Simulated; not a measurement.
**Geometry relaxation, with input and output: LiTa2F12 (part 1 of 2)**

- system: LiTa2F12 (R-3m, 15 atoms in the cell)
- method: DFT PBE+D3(BJ), scalar-relativistic, plane waves, PAW, no spin polarisation

The structure derives from a Materials Project entry. It belongs to a series of runs on one base structure; here: 1 of 2 Li taken out, relaxed.

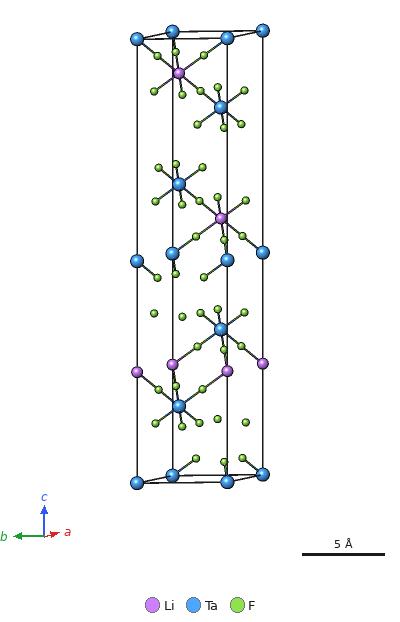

**Figure 1.** The structure as given in the input (ball-and-stick view of the cell 3 times as large as that of the calculation, set on its symmetry axes, seen at an oblique angle). Near neighbours in the crystal (not all of them lie inside the picture): Li has 6 F at 2.03 Å; Ta has 6 F at 1.92 Å; F has 1 Ta at 1.92 Å; F has 1 Li at 2.03 Å and 1 Ta at 1.92 Å.

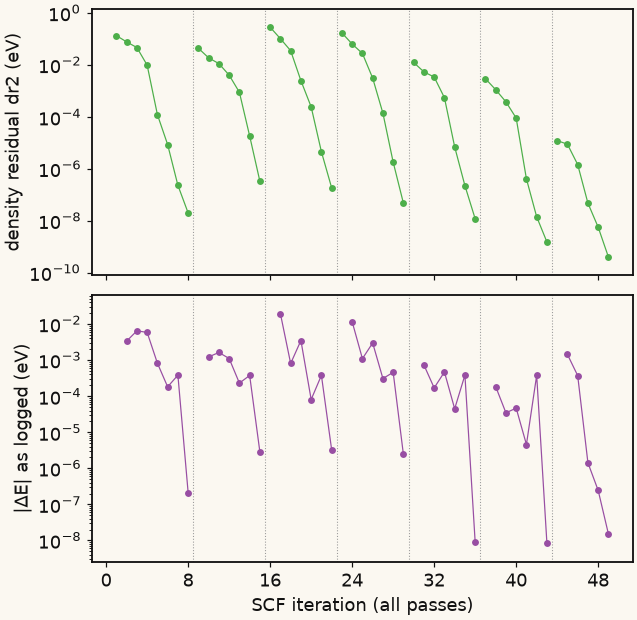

**Figure 2.** Convergence of the self-consistent field: density residual dr2 and size of the energy change against the SCF iteration. The dotted lines part the SCF passes of the relaxation: geometry steps, rejected trials and re-solves on a re-selected basis. The 7 passes take 6 to 8 iterations each, 49 in all.

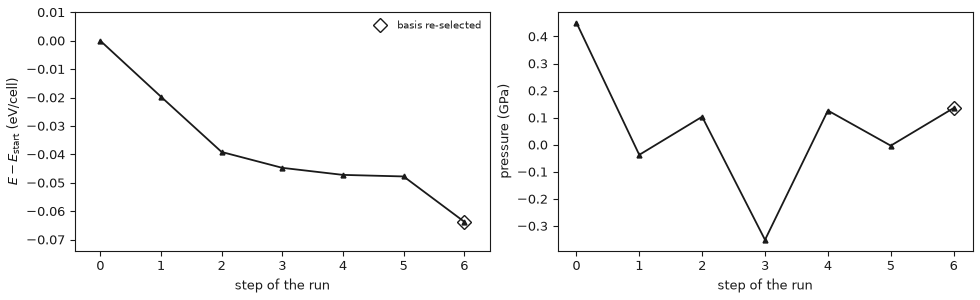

**Figure 3.** Progress of the relaxation, step by step (the first geometry is step 0 here and step 1 in the log).

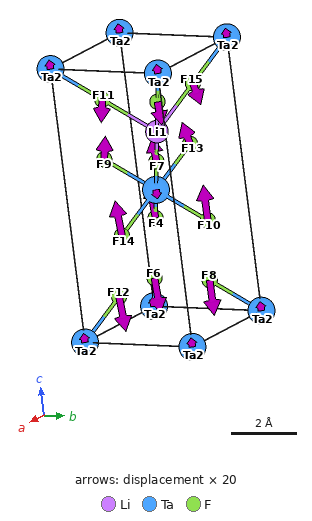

**Figure 4.** The starting structure with the displacements (without the part carried along by the change of the cell) as pink arrows, magnified 20 times (ball-and-stick view of the reduced cell, seen slightly off an axis). The largest moves relative to the cell, 0.057 Å, are those of F4, F6, F8, F10, F12 and F14. Largest moves by element: F 0.057 Å, Ta 0.015 Å. Li stays in place. Cell: a = b 5.577 → 5.595 Å (+0.3 %), c 9.659 → 9.746 Å (+0.9 %). Volume +1.6 %. Among the contacts that change: Ta2–F11 1.918 → 1.952 Å, Ta2–F12 1.918 → 1.889 Å. Among the angles that change: F5–Ta2–F6 180.0° → 176.8°, Li1–F11–Ta2 180.0° → 177.6°, F6–Ta2–F8 90.0° → 92.3°. The space group stays R-3m (No. 166). Over 5 geometry steps the energy falls by 47.8 meV per cell of the calculation. The largest force component goes from 0.62 to 0.0011 eV/Å. Pressure: 0.45 GPa at the start and 0.14 GPa at the end. A last SCF at the same geometry on a re-selected plane-wave basis shifts the energy by −15.9 meV per cell of the calculation. (Atoms are counted from 1 in the order of the input.)

The input that produced these results follows, with the program's output.

### Input file
```yaml
crystal:
  lattice:
    - [0.0, 7.8868097719, 7.8868097719]
    - [3.9434048859, 0.0, 3.9434048859]
    - [3.9434048859, 3.9434048859, 0.0]
  atoms:
    - { symbol: Li, position: [0.75, 0.5, 0.5] }
    - { symbol: Ta, position: [0.0, 0.0, 0.0] }
    - { symbol: Ta, position: [0.5, 0.0, 0.0] }
    - { symbol: F, position: [0.3784307749, 0.2431384503, 0.2431384503] }
    - { symbol: F, position: [0.8784307749, 0.2431384503, 0.2431384503] }
    - { symbol: F, position: [0.1215692251, 0.7568615497, 0.7568615497] }
    - { symbol: F, position: [0.6215692251, 0.7568615497, 0.7568615497] }
    - { symbol: F, position: [0.1215692251, 0.7568615497, 0.2431384503] }
    - { symbol: F, position: [0.6215692251, 0.7568615497, 0.2431384503] }
    - { symbol: F, position: [0.3784307749, 0.2431384503, 0.7568615497] }
    - { symbol: F, position: [0.8784307749, 0.2431384503, 0.7568615497] }
    - { symbol: F, position: [0.1215692251, 0.2431384503, 0.7568615497] }
    - { symbol: F, position: [0.6215692251, 0.2431384503, 0.7568615497] }
    - { symbol: F, position: [0.3784307749, 0.7568615497, 0.2431384503] }
    - { symbol: F, position: [0.8784307749, 0.7568615497, 0.2431384503] }
basis:
  ecutwfc: 420
kpoints:
  mp_grid: { grid: [4, 6, 6] }
hamiltonian:
  xc: pbe
  dispersion: d3bj
scf:
  occupations: { method: gaussian, width: 0.1 }
output:
  forces: true
  stress: true
  eigenvalues: true
relax:
  adjacent_minimum: "off"
  f_tol: 0.0325
  max_steps: 70
  cell: { stress_tol: 0.24 }
```

Launch command:
```bash
dft run input.yaml --threads 2 --pin off --max-ram 5120MiB --backend cpu --events-out ev --progress --plain --runs-dir out
```

### The program's output
```
Warning: crystal.symmetry: narrowed to the stabiliser of the k-point mesh — unitary ops 12 → 4; excluded 8 operations that carry a point of the 4×6×6 mesh (shift [0, 0, 0]) off the mesh (the run samples exactly the mesh kpoints.mp_grid names, as under crystal.symmetry.detect: false, and its converged state has the mesh's symmetry, not the crystal's; ε∞, the Born charges and the force constants of a linear response (`dielectric:` by the response, `phonons.method: dfpt`) are averaged over those of the crystal's operations that the state keeps within a tolerance, where `mesh_tensors`, `unaveraged_element` or `gamma_mean_max_change_ev_ang2` stands beside them; a row that `dielectric.field_direction` solves alone is averaged likewise, with nothing beside; a Γ-centred mesh of equal divisions is mapped onto itself by every operation and keeps the whole group, as does a half-shifted one under kpoints.further_shifts: images)
Engine: dft, x86_64-unknown-linux-gnu
Pseudopotentials: kind: paw
Pseudopotential: Li, paw, valence charge 3, recommended cutoff 420 eV (normal), Li.paw
Pseudopotential: Ta, paw, valence charge 13, recommended cutoff 420 eV (normal), Ta.paw
Pseudopotential: F, paw, valence charge 7, recommended cutoff 420 eV (normal), F.paw
Functional definition: PBE
  parameter kappa = 0.804
  parameter beta = 0.06672455060314922
  exchange = pbe_x(kappa = kappa, mu = beta*pi^2/3)
  correlation = pbe_c(beta = beta)
Crystal: 15 atoms, lattice volume = 245.287 Å³
Basis set: ecut = 420 eV, 4813 PW (Γ), exchange–correlation on 150×80×80 points (8 copies of the dense FFT grid, shifted against one another)
Bands: 72, of which v1, the nominal top of the filled ones, is band 57 counted from 1 (56 counted from 0)
Symmetry: 4 space group operations
k-points: 47 of 144
Non-local potential: Li, projectors of the file, l = 0: 3, l = 1: 2, l = 2: 1
Non-local potential: Ta, projectors of the file, l = 0: 3, l = 1: 2, l = 2: 2, l = 3: 1
Non-local potential: F, projectors of the file, l = 0: 2, l = 1: 2, l = 2: 1
PAW form: soft (Blöchl's): semilocal exchange-correlation on the pseudo side does not see the compensation charge
PAW one-centre angular grid: Li, 110 points (default); XC on 64 Gauss nodes
PAW one-centre angular grid: Ta, 590 points (default); XC on 64 Gauss nodes
PAW one-centre angular grid: F, 110 points (default); XC on 64 Gauss nodes
Initial density: superposition of atomic densities (neutral atoms: chi_scale 0, normalization atom), corrected by the library's trained network
Initial wavefunctions: pseudopotential atomic-orbital guess
Functional: x = pbe(κ = 0.804, μ = 0.2195149727645171), c = pbe(β = 0.06672455060314922)
SCF iter   1: F=—  HF=-29781.758474 eV  |F-HF|=—  |Δ(HF+E_count)|=         —  Δρ=6.50e-3  dr2=1.35e-1  ethr=1.77e-3  ⟨swp⟩=5.1  Hψ=12662  notcnv=0  defer=61
preconditioner: auto → LDOS  [metal: Δε(μ)=0.005 eV  Ē_g=15.187 eV  σ=0.100 eV  W_gap=0.03  n_scr=60 (ndim 8)  ℏωp=23.1 eV  f_vac=0.297  D(μ)=14.99/eV (n_scr^D=140)  β→1.0]
SCF iter   2: F=—  HF=-29781.755106 eV  |F-HF|=—  |Δ(HF+E_count)|=   3.37e-3  Δρ=4.03e-3  dr2=7.74e-2  ethr=1.20e-4  ⟨swp⟩=2.0  Hψ=5723  notcnv=0  defer=422
SCF iter   3: F=—  HF=-29781.748609 eV  |F-HF|=—  |Δ(HF+E_count)|=   6.50e-3  Δρ=3.14e-3  dr2=4.69e-2  ethr=6.85e-5  ⟨swp⟩=2.0  Hψ=4936  notcnv=0  defer=422
SCF iter   4: F=—  HF=-29781.742739 eV  |F-HF|=—  |Δ(HF+E_count)|=   5.87e-3  Δρ=1.70e-3  dr2=9.86e-3  ethr=4.15e-5  ⟨swp⟩=2.0  Hψ=3181  notcnv=0  defer=422
SCF iter   5: F=—  HF=-29781.741915 eV  |F-HF|=—  |Δ(HF+E_count)|=   8.24e-4  Δρ=2.91e-4  dr2=1.23e-4  ethr=8.73e-6  ⟨swp⟩=1.0  Hψ=2962  notcnv=0  defer=422
SCF iter   6: F=—  HF=-29781.742097 eV  |F-HF|=—  |Δ(HF+E_count)|=   1.82e-4  Δρ=6.98e-5  dr2=8.60e-6  ethr=1.09e-7  ⟨swp⟩=2.9  Hψ=5964  notcnv=0  defer=422
SCF iter   7: F=—  HF=-29781.742480 eV  |F-HF|=—  |Δ(HF+E_count)|=   3.84e-4  Δρ=1.11e-5  dr2=2.33e-7  ethr=7.61e-9  ⟨swp⟩=2.0  Hψ=5077  notcnv=0  defer=418
SCF iter   8: F=-29781.742481 eV  HF=-29781.742481 eV  |F-HF|=4.73e-9  |Δ(HF+E_count)|=   2.11e-7  Δρ=3.27e-6  dr2=2.01e-8  ethr=8.85e-11  ⟨swp⟩=10.4  Hψ=14521  notcnv=0
SCF 1 converged in 8 iterations: F = -29781.742481 eV  dr2 = 2.01e-8
  greatest PAW one-centre occupation: 1.000 electrons in one spin orbital (limit 2), on the Li atom at site 0 (counted from 0), in its partial waves of l = 0
relax step   1: F+E_penalty+E_count = -29781.74248067 eV  Δ(F+E_penalty+E_count) = +0.000e0 eV  max|allowed force component| = 6.164e-1 eV/Å  Δτ_max = 0.0000 Å  P = +0.451 GPa  Ω = 245.287 Å³  (8 SCF iters, dr2 threshold 1.00e-7 eV, accepted)
Crystal: 15 atoms, lattice volume = 249.264 Å³
Basis set: ecut = 420 eV, 4873 PW (Γ), exchange–correlation on 150×80×80 points (8 copies of the dense FFT grid, shifted against one another)
Initial density: handed on by an earlier stage of this run
Initial wavefunctions: those handed on with the density
iter 1 solved again at ethr=3.95e-5 eV; its pass at ethr=3.10e-3 eV (dr2=4.46e-2 eV) is discarded
SCF iter   1: F=—  HF=-29781.765999 eV  |F-HF|=—  |Δ(HF+E_count)|=         —  Δρ=4.86e-3  dr2=4.40e-2  ethr=3.95e-5  ⟨swp⟩=2.0  Hψ=13467  notcnv=0
preconditioner: auto → LDOS  [metal: Δε(μ)=0.002 eV  Ē_g=15.246 eV  σ=0.100 eV  W_gap=0.01  n_scr=60 (ndim 8)  ℏωp=22.9 eV  f_vac=0.310  D(μ)=15.78/eV (n_scr^D=140)  β→1.0]
SCF iter   2: F=—  HF=-29781.764772 eV  |F-HF|=—  |Δ(HF+E_count)|=   1.23e-3  Δρ=1.87e-3  dr2=1.88e-2  ethr=3.90e-5  ⟨swp⟩=2.3  Hψ=5610  notcnv=0
SCF iter   3: F=—  HF=-29781.763138 eV  |F-HF|=—  |Δ(HF+E_count)|=   1.63e-3  Δρ=1.62e-3  dr2=1.13e-2  ethr=1.66e-5  ⟨swp⟩=2.0  Hψ=5148  notcnv=0
SCF iter   4: F=—  HF=-29781.762029 eV  |F-HF|=—  |Δ(HF+E_count)|=   1.11e-3  Δρ=1.03e-3  dr2=4.07e-3  ethr=1.00e-5  ⟨swp⟩=1.0  Hψ=3384  notcnv=0
SCF iter   5: F=—  HF=-29781.761799 eV  |F-HF|=—  |Δ(HF+E_count)|=   2.31e-4  Δρ=4.52e-4  dr2=8.88e-4  ethr=3.60e-6  ⟨swp⟩=1.0  Hψ=3384  notcnv=0
SCF iter   6: F=—  HF=-29781.762175 eV  |F-HF|=—  |Δ(HF+E_count)|=   3.76e-4  Δρ=7.92e-5  dr2=1.85e-5  ethr=7.86e-7  ⟨swp⟩=1.0  Hψ=3384  notcnv=0
SCF iter   7: F=-29781.762178 eV  HF=-29781.762178 eV  |F-HF|=1.63e-7  |Δ(HF+E_count)|=   2.82e-6  Δρ=1.57e-5  dr2=3.31e-7  ethr=1.33e-9  ⟨swp⟩=5.0  Hψ=14507  notcnv=0
SCF 2 converged in 7 iterations: F = -29781.762178 eV  dr2 = 3.31e-7
relax step   2: F+E_penalty+E_count = -29781.76217777 eV  Δ(F+E_penalty+E_count) = -1.970e-2 eV  max|allowed force component| = 3.978e-1 eV/Å  Δτ_max = 0.0335 Å  P = -0.037 GPa  Ω = 249.264 Å³  energy of the carried Pulay correction = -1.426e-2 eV  (7 SCF iters, dr2 threshold 1.50e-6 eV, accepted)
Crystal: 15 atoms, lattice volume = 249.910 Å³
Basis set: ecut = 420 eV, 4879 PW (Γ), exchange–correlation on 150×80×80 points (8 copies of the dense FFT grid, shifted against one another)
iter 1 solved again at ethr=2.51e-4 eV; its pass at ethr=3.10e-3 eV (dr2=2.84e-1 eV) is discarded
SCF iter   1: F=—  HF=-29781.803418 eV  |F-HF|=—  |Δ(HF+E_count)|=         —  Δρ=8.63e-3  dr2=2.84e-1  ethr=2.51e-4  ⟨swp⟩=2.1  Hψ=10370  notcnv=0
preconditioner: auto → LDOS  [metal: Δε(μ)=0.003 eV  Ē_g=15.251 eV  σ=0.100 eV  W_gap=0.02  n_scr=60 (ndim 8)  ℏωp=22.9 eV  f_vac=0.311  D(μ)=15.60/eV (n_scr^D=140)  β→1.0]
SCF iter   2: F=—  HF=-29781.784026 eV  |F-HF|=—  |Δ(HF+E_count)|=   1.94e-2  Δρ=4.69e-3  dr2=1.03e-1  ethr=2.51e-4  ⟨swp⟩=2.0  Hψ=3807  notcnv=0
SCF iter   3: F=—  HF=-29781.784834 eV  |F-HF|=—  |Δ(HF+E_count)|=   8.08e-4  Δρ=2.70e-3  dr2=3.55e-2  ethr=9.09e-5  ⟨swp⟩=2.0  Hψ=3798  notcnv=0
SCF iter   4: F=—  HF=-29781.781336 eV  |F-HF|=—  |Δ(HF+E_count)|=   3.50e-3  Δρ=8.83e-4  dr2=2.49e-3  ethr=3.14e-5  ⟨swp⟩=1.0  Hψ=3384  notcnv=0
SCF iter   5: F=—  HF=-29781.781255 eV  |F-HF|=—  |Δ(HF+E_count)|=   8.10e-5  Δρ=2.85e-4  dr2=2.44e-4  ethr=2.20e-6  ⟨swp⟩=2.3  Hψ=4822  notcnv=0
SCF iter   6: F=—  HF=-29781.781633 eV  |F-HF|=—  |Δ(HF+E_count)|=   3.78e-4  Δρ=5.81e-5  dr2=4.56e-6  ethr=2.16e-7  ⟨swp⟩=2.3  Hψ=4847  notcnv=0
SCF iter   7: F=-29781.781637 eV  HF=-29781.781636 eV  |F-HF|=1.28e-7  |Δ(HF+E_count)|=   3.26e-6  Δρ=1.25e-5  dr2=1.86e-7  ethr=1.33e-9  ⟨swp⟩=7.3  Hψ=13665  notcnv=0
SCF 3 converged in 7 iterations: F = -29781.781637 eV  dr2 = 1.86e-7
relax step   3: F+E_penalty+E_count = -29781.78163651 eV  Δ(F+E_penalty+E_count) = -1.946e-2 eV  max|allowed force component| = 1.122e-1 eV/Å  Δτ_max = 0.0152 Å  P = +0.104 GPa  Ω = 249.910 Å³  energy of the carried Pulay correction = -1.656e-2 eV  (7 SCF iters, dr2 threshold 1.50e-6 eV, accepted)
Crystal: 15 atoms, lattice volume = 249.837 Å³
Basis set: ecut = 420 eV, 4891 PW (Γ), exchange–correlation on 150×80×80 points (8 copies of the dense FFT grid, shifted against one another)
iter 1 solved again at ethr=1.52e-4 eV; its pass at ethr=3.10e-3 eV (dr2=1.72e-1 eV) is discarded
SCF iter   1: F=—  HF=-29781.800534 eV  |F-HF|=—  |Δ(HF+E_count)|=         —  Δρ=6.52e-3  dr2=1.72e-1  ethr=1.52e-4  ⟨swp⟩=2.1  Hψ=10459  notcnv=0
preconditioner: auto → LDOS  [metal: Δε(μ)=0.002 eV  Ē_g=15.213 eV  σ=0.100 eV  W_gap=0.01  n_scr=60 (ndim 8)  ℏωp=22.9 eV  f_vac=0.310  D(μ)=15.47/eV (n_scr^D=140)  β→1.0]
SCF iter   2: F=—  HF=-29781.788959 eV  |F-HF|=—  |Δ(HF+E_count)|=   1.16e-2  Δρ=3.79e-3  dr2=6.41e-2  ethr=1.52e-4  ⟨swp⟩=2.0  Hψ=3799  notcnv=0
SCF iter   3: F=—  HF=-29781.790059 eV  |F-HF|=—  |Δ(HF+E_count)|=   1.10e-3  Δρ=2.35e-3  dr2=2.78e-2  ethr=5.67e-5  ⟨swp⟩=2.0  Hψ=3760  notcnv=0
SCF iter   4: F=—  HF=-29781.787070 eV  |F-HF|=—  |Δ(HF+E_count)|=   2.99e-3  Δρ=9.46e-4  dr2=3.13e-3  ethr=2.46e-5  ⟨swp⟩=2.0  Hψ=4611  notcnv=0
SCF iter   5: F=—  HF=-29781.786761 eV  |F-HF|=—  |Δ(HF+E_count)|=   3.09e-4  Δρ=2.75e-4  dr2=1.39e-4  ethr=2.77e-6  ⟨swp⟩=2.0  Hψ=4157  notcnv=0
SCF iter   6: F=—  HF=-29781.787220 eV  |F-HF|=—  |Δ(HF+E_count)|=   4.59e-4  Δρ=4.08e-5  dr2=1.82e-6  ethr=1.23e-7  ⟨swp⟩=2.4  Hψ=5003  notcnv=0
SCF iter   7: F=-29781.787223 eV  HF=-29781.787223 eV  |F-HF|=7.93e-8  |Δ(HF+E_count)|=   2.42e-6  Δρ=7.05e-6  dr2=4.78e-8  ethr=6.96e-10  ⟨swp⟩=6.9  Hψ=13695  notcnv=0
SCF 4 converged in 7 iterations: F = -29781.787223 eV  dr2 = 4.78e-8
relax step   4: F+E_penalty+E_count = -29781.78722267 eV  Δ(F+E_penalty+E_count) = -5.586e-3 eV  max|allowed force component| = 6.334e-2 eV/Å  Δτ_max = 0.0162 Å  P = -0.351 GPa  Ω = 249.837 Å³  energy of the carried Pulay correction = -1.630e-2 eV  (7 SCF iters, dr2 threshold 7.86e-7 eV, accepted)
Crystal: 15 atoms, lattice volume = 249.375 Å³
iter 1 solved again at ethr=1.11e-5 eV; its pass at ethr=3.10e-3 eV (dr2=1.25e-2 eV) is discarded
SCF iter   1: F=—  HF=-29781.790309 eV  |F-HF|=—  |Δ(HF+E_count)|=         —  Δρ=1.83e-3  dr2=1.25e-2  ethr=1.11e-5  ⟨swp⟩=1.1  Hψ=10076  notcnv=0
preconditioner: auto → LDOS  [metal: Δε(μ)=0.002 eV  Ē_g=15.248 eV  σ=0.100 eV  W_gap=0.01  n_scr=60 (ndim 8)  ℏωp=22.9 eV  f_vac=0.310  D(μ)=15.64/eV (n_scr^D=140)  β→1.0]
SCF iter   2: F=—  HF=-29781.789575 eV  |F-HF|=—  |Δ(HF+E_count)|=   7.34e-4  Δρ=1.06e-3  dr2=5.43e-3  ethr=1.10e-5  ⟨swp⟩=1.0  Hψ=3384  notcnv=0
SCF iter   3: F=—  HF=-29781.789745 eV  |F-HF|=—  |Δ(HF+E_count)|=   1.70e-4  Δρ=8.83e-4  dr2=3.44e-3  ethr=4.81e-6  ⟨swp⟩=2.3  Hψ=5400  notcnv=0
SCF iter   4: F=—  HF=-29781.789275 eV  |F-HF|=—  |Δ(HF+E_count)|=   4.69e-4  Δρ=3.55e-4  dr2=5.52e-4  ethr=3.04e-6  ⟨swp⟩=1.1  Hψ=3390  notcnv=0
SCF iter   5: F=—  HF=-29781.789320 eV  |F-HF|=—  |Δ(HF+E_count)|=   4.49e-5  Δρ=6.45e-5  dr2=7.04e-6  ethr=4.88e-7  ⟨swp⟩=1.0  Hψ=3384  notcnv=0
SCF iter   6: F=—  HF=-29781.789705 eV  |F-HF|=—  |Δ(HF+E_count)|=   3.85e-4  Δρ=1.21e-5  dr2=2.26e-7  ethr=2.88e-10  ⟨swp⟩=4.6  Hψ=15461  notcnv=0
SCF iter   7: F=-29781.789705 eV  HF=-29781.789705 eV  |F-HF|=9.69e-9  |Δ(HF+E_count)|=   8.96e-9  Δρ=3.29e-6  dr2=1.20e-8  ethr=2.00e-10  ⟨swp⟩=2.4  Hψ=11402  notcnv=0
SCF 5 converged in 7 iterations: F = -29781.789705 eV  dr2 = 1.20e-8
relax step   5: F+E_penalty+E_count = -29781.78970521 eV  Δ(F+E_penalty+E_count) = -2.483e-3 eV  max|allowed force component| = 3.766e-2 eV/Å  Δτ_max = 0.0087 Å  P = +0.126 GPa  Ω = 249.375 Å³  energy of the carried Pulay correction = -1.466e-2 eV  (7 SCF iters, dr2 threshold 3.25e-7 eV, accepted)
Crystal: 15 atoms, lattice volume = 249.292 Å³
iter 1 solved again at ethr=2.63e-6 eV; its pass at ethr=3.10e-3 eV (dr2=2.97e-3 eV) is discarded
SCF iter   1: F=—  HF=-29781.790079 eV  |F-HF|=—  |Δ(HF+E_count)|=         —  Δρ=9.19e-4  dr2=2.96e-3  ethr=2.63e-6  ⟨swp⟩=2.0  Hψ=9473  notcnv=0
preconditioner: auto → LDOS  [metal: Δε(μ)=0.002 eV  Ē_g=15.244 eV  σ=0.100 eV  W_gap=0.01  n_scr=60 (ndim 8)  ℏωp=22.9 eV  f_vac=0.309  D(μ)=15.71/eV (n_scr^D=140)  β→1.0]
SCF iter   2: F=—  HF=-29781.789894 eV  |F-HF|=—  |Δ(HF+E_count)|=   1.85e-4  Δρ=4.67e-4  dr2=1.12e-3  ethr=2.62e-6  ⟨swp⟩=1.0  Hψ=3384  notcnv=0
SCF iter   3: F=—  HF=-29781.789929 eV  |F-HF|=—  |Δ(HF+E_count)|=   3.46e-5  Δρ=3.12e-4  dr2=3.81e-4  ethr=9.90e-7  ⟨swp⟩=1.0  Hψ=3384  notcnv=0
SCF iter   4: F=—  HF=-29781.789882 eV  |F-HF|=—  |Δ(HF+E_count)|=   4.67e-5  Δρ=1.51e-4  dr2=9.06e-5  ethr=3.37e-7  ⟨swp⟩=2.6  Hψ=5196  notcnv=0
SCF iter   5: F=—  HF=-29781.789878 eV  |F-HF|=—  |Δ(HF+E_count)|=   4.58e-6  Δρ=1.83e-5  dr2=4.12e-7  ethr=8.02e-8  ⟨swp⟩=1.0  Hψ=3384  notcnv=0
SCF iter   6: F=—  HF=-29781.790256 eV  |F-HF|=—  |Δ(HF+E_count)|=   3.79e-4  Δρ=3.15e-6  dr2=1.43e-8  ethr=7.85e-11  ⟨swp⟩=6.3  Hψ=13803  notcnv=0
SCF iter   7: F=-29781.790256 eV  HF=-29781.790256 eV  |F-HF|=3.78e-10  |Δ(HF+E_count)|=   8.25e-9  Δρ=1.00e-6  dr2=1.53e-9  ethr=1.26e-11  ⟨swp⟩=2.0  Hψ=11704  notcnv=0
SCF 6 converged in 7 iterations: F = -29781.790256 eV  dr2 = 1.53e-9
relax step   6: F+E_penalty+E_count = -29781.79025623 eV  Δ(F+E_penalty+E_count) = -5.510e-4 eV  max|allowed force component| = 1.218e-3 eV/Å  Δτ_max = 0.0049 Å  P = -0.003 GPa  Ω = 249.292 Å³  energy of the carried Pulay correction = -1.436e-2 eV  (7 SCF iters, dr2 threshold 8.87e-8 eV, accepted)
Basis set: ecut = 420 eV, 4891 PW (Γ), exchange–correlation on 160×80×80 points (8 copies of the dense FFT grid, shifted against one another)
Initial wavefunctions: pseudopotential atomic-orbital guess (no wavefunctions were taken with the density)
iter 1 solved again at ethr=1.39e-7 eV; its pass at ethr=3.10e-3 eV (dr2=1.57e-4 eV) is discarded
```

The PBE+D3(BJ) cell relaxation behind this (15 atoms in its input) took 83 s of wall time on 2 threads of Intel Xeon 6975P-C (Granite Rapids), with a peak memory of 1.1 GiB. The host was shared, so the time is rough. The program was a development build.
